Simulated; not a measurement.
# KI: Seebeck coefficient against doping

KI, cubic, space group Pm3̄m (No. 221), a = 4.121 Å. The bands were computed in the unnamed code with LDA on 16 × 16 × 16 k-points. The Boltzmann equation is solved for rigid bands with a constant relaxation time τ.

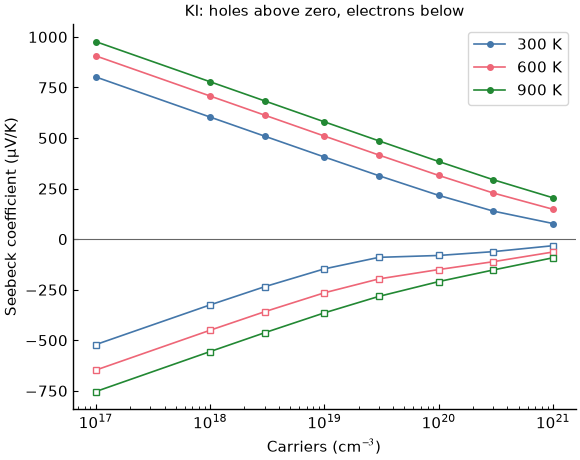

With 10²⁰ carriers per cm³ at 300 K, holes give 217 µV/K and electrons −81 µV/K. The density-of-states masses at 300 K, all valleys counted, are 2.3 m_e for holes and 0.27 m_e for electrons; the heavier side has the larger |S|. Between 10¹⁸ and 10¹⁹ cm⁻³ |S| of holes falls by 197 µV/K, close to (k_B/e) ln 10 = 198 µV/K, the step per tenfold doping when carriers are few enough for Boltzmann statistics. From 10²⁰ to 10²¹ cm⁻³ |S| of holes falls by only 139 µV/K; at the heavier doping the Fermi level lies 0.14 eV inside the band. Heating from 300 to 900 K raises |S| at every doping shown. The bands have no spin–orbit coupling, which in a crystal with I shifts and splits the band edges somewhat. KI normally takes another structure (Fm3̄m).

Wall times in the study that this comes from, which may hold more runs than are used here (unnamed code, LDA, KI, 2 atoms, cutoff 420 eV), all on 2 threads of Arm Neoverse V2, shared host:

| run | k-mesh | dense mesh | runs | wall time |
| --- | --- | --- | --- | --- |
| SCF | 4×4×4 | – | 1 | 0.63 s |
| cell relaxation | 6×6×6 | – | 3 | 2 to 4.9 s each |
| SCF | 6×6×6 | – | 1 | 1.1 s |
| SCF, dense-mesh levels and bands, from a saved state | 6×6×6 | 16×16×16 | 1 | 5.5 s |
| SCF and states at listed k-points, from a saved state | 6×6×6 | – | 1 | 4.8 s |
